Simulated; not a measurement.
# Li interstitial in ZnO: how the atoms around it move

A Li interstitial in ZnO, a crystal with space group P6₃mc: neutral, in a supercell of 73 atoms whose total spin moment was set to 1 μB. The atoms were relaxed with r²SCAN.

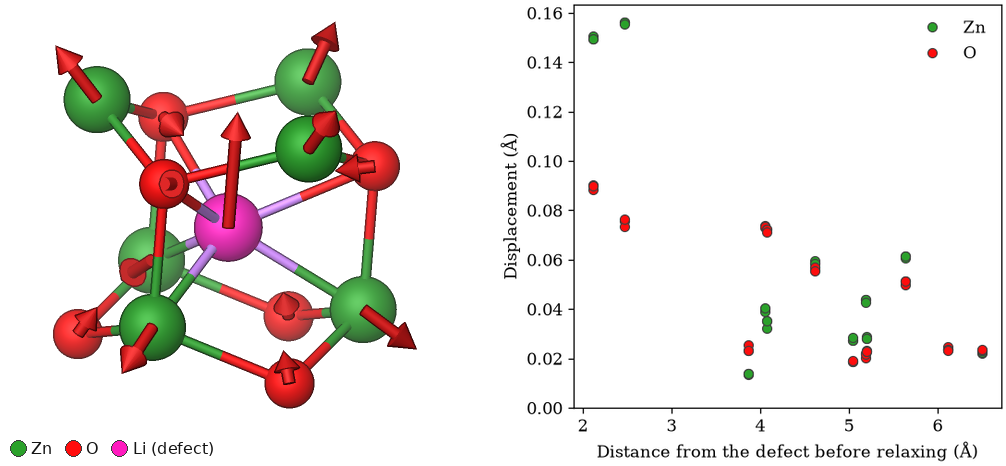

Left: the surroundings of the defect before relaxing, with arrows 6 times as long as the displacements. Right: how far each other atom moves.

The nearest neighbours of the Li atom are three O and three Zn. Some of them move toward it and others away: O from 2.11 Å to 1.91–1.92 Å; Zn from 2.11 Å to 2.40 Å. Three Zn from farther out come as near as that, 2.46 Å away. Li itself leaves the site's centre by 0.27 Å. The largest displacement of another atom is 0.16 Å; beyond 4.9 Å, half the shortest distance between a defect and its periodic image, no atom moves by more than 0.07 Å.

Measured cost: 8.2 min on 4 threads of Arm Neoverse V1, shared host (relaxation of atoms, r2SCAN, spin-polarised, LiZn36O36, 73 atoms, k-mesh 1×1×1, cutoff 500 eV).
